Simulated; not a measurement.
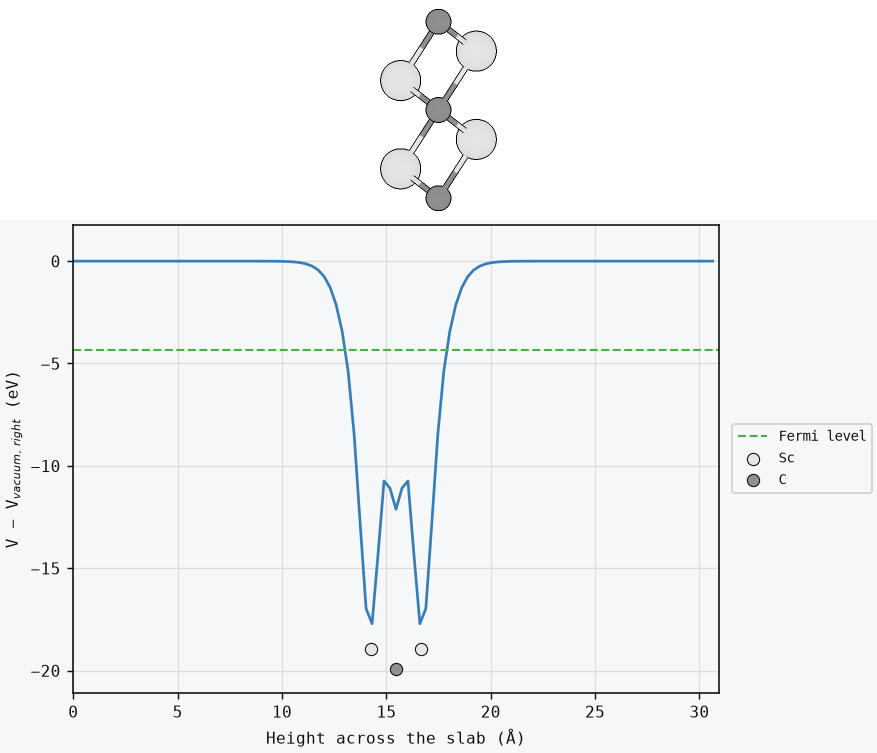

Plane-averaged electrostatic potential energy of an electron across the slab; circles at the bottom mark the heights of the atoms. The structure is drawn too.

The input:

```
crystal:
  lattice:
    - [3.2842019478, 0.0, 0.0]
    - [-1.6421009739, 2.8442023179, 0.0]
    - [0.0, 0.0, 30.9232413589]
  atoms:
    - { symbol: Sc, position: [0.3333333333, 0.6666666667, 0.4605818306] }
    - { symbol: C, position: [0.0, 0.0, 0.5] }
    - { symbol: Sc, position: [0.6666666667, 0.3333333333, 0.5394181694] }
  periodic: [true, true, false]
basis:
  ecutwfc: 420
kpoints:
  mp_grid: { grid: [9, 9, 1] }
  band_path:
    path:
      - [0, 0, 0]
      - [0.5, 0, 0]
      - [0.3333333333333, 0.3333333333333, 0]
      - [0, 0, 0]
    npoints: 3
hamiltonian:
  xc: hse06
  dispersion: d3bj
scf:
  occupations: { method: gaussian, width: 0.1 }
output:
  forces: true
  stress: true
  eigenvalues: true
  populations: true
  write_density: true
  write_potential: true
  elf: true
  volumetric_format: npy
```

Run as:
```bash
dft run input.yaml --threads 1 --pin off --max-ram 3072MiB --backend cpu --events-out ev --progress --plain --runs-dir out
```

Question: What is the work function?

Answer: The work function is 4.35 eV, the same on both faces. The two vacuum levels agree, so the slab has no net dipole along its normal.

Question: How thick are slab and vacuum?

Answer: The outermost atoms are 2.4 Å apart, which leaves 28.5 Å of vacuum in a cell 30.9 Å high.

The HSE06+D3(BJ) single point behind this (3 atoms in its input) took 20 min (wall time) on one thread (processor not recorded). The program was a development build.
